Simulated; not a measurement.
# PbO₂: zone-centre modes as displacements

PbO₂ (space group Fm3̄m, No. 225), with a = 5.329 Å. The arrows show how the atoms move in two of the vibrations at the zone centre; half a period later all arrows turn round. Modes computed with PBEsol by linear response (a plane-wave cutoff of 420 eV and 16 × 16 × 16 k-points), at the computed lattice constants.

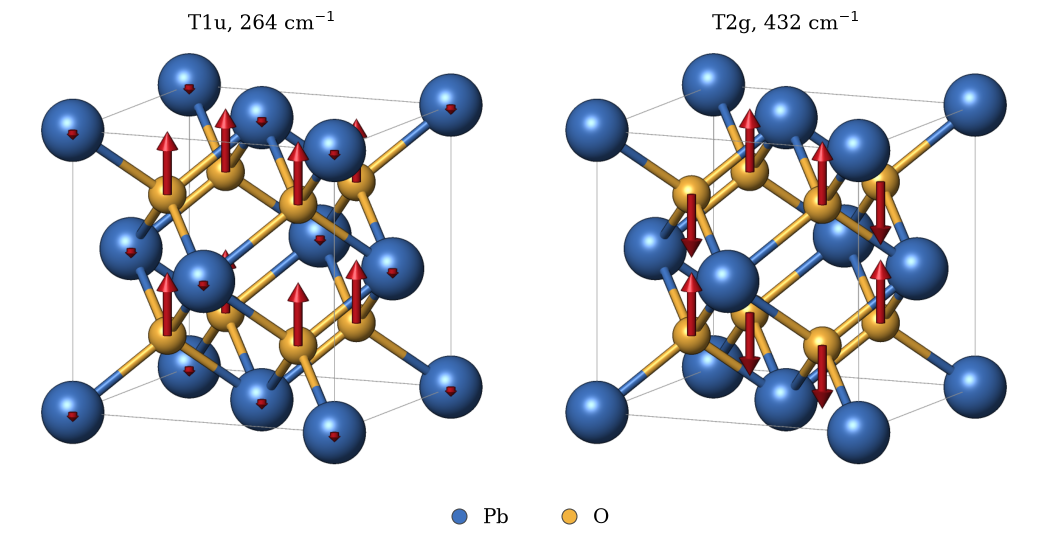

The T1u mode at 264 cm⁻¹ is threefold, so the motion can also point elsewhere; in it O has 87 % of the kinetic energy. The T2g mode at 432 cm⁻¹ is threefold, so the motion can also point elsewhere; in it the Pb atom stays at rest and the O atoms move.

Away from the zone centre this structure has imaginary frequencies with PBEsol, so it isn't stable at this level.

Measured cost: 20 s on 4 threads of Arm Neoverse V1, shared host (DFPT phonons, PBEsol, PbO2, 3 atoms, k-mesh 16×16×16, cutoff 420 eV).
